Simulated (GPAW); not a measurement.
# XANES of AgI at the Ag L₃ edge

AgI in the cubic space group F4̄3m, a = 6.473 Å. Nearest to the absorbing atom are four I at 2.80 Å. GPAW gave the spectrum, with PBE and dipole transitions into the empty bands. One of the 8 atoms of the repeated cell carries a full core hole. The lines are broadened by a Gaussian of 2.4 eV full width that widens to 3.5 eV at 25 eV.

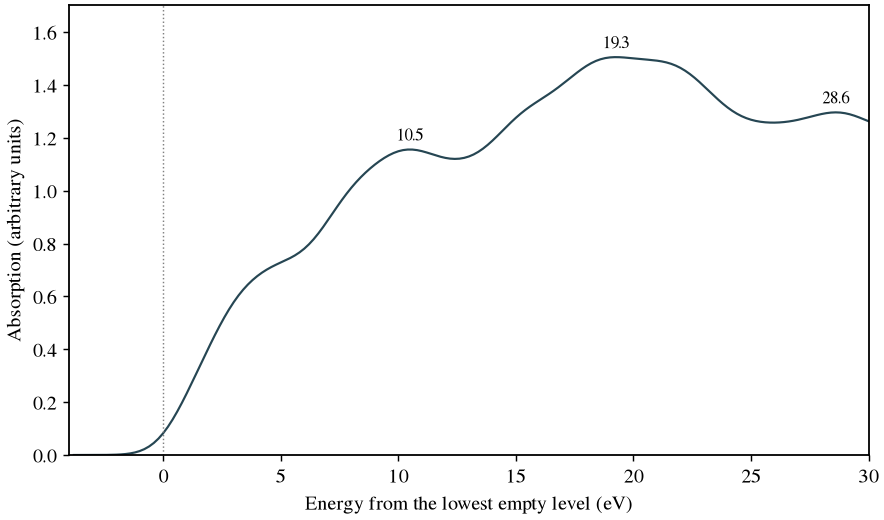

**Which states does this edge probe?** An L₃ edge shows transitions from the 2p level into empty d and, weakly, s states on the absorbing atom.

**At what energy does the absorption peak in the range shown?** 19.3 eV above the lowest empty level.

**At what energy does the curve first reach half of its greatest height?** At about 5.6 eV.

Only the L₃ part is shown: the L₂ edge isn't added. The holes repeat every 6.5 Å, close enough that they may still act on each other.

Values given without a source come from calculations.

Measured cost of the runs behind these results (GPAW, PBE, AgI, cutoff 500 eV), all on 4 MPI ranks of Arm Neoverse V2, shared host:

| run | atoms | k-mesh | spectrum's k-mesh | empty bands | core hole | wall time |
| --- | --- | --- | --- | --- | --- | --- |
| SCF | 2 | 7×7×7 | – | – | – | 5.8 s |
| core-level spectrum | 8 | 3×3×3 | 4×4×4 | 164 | FCH | 2.1 min |
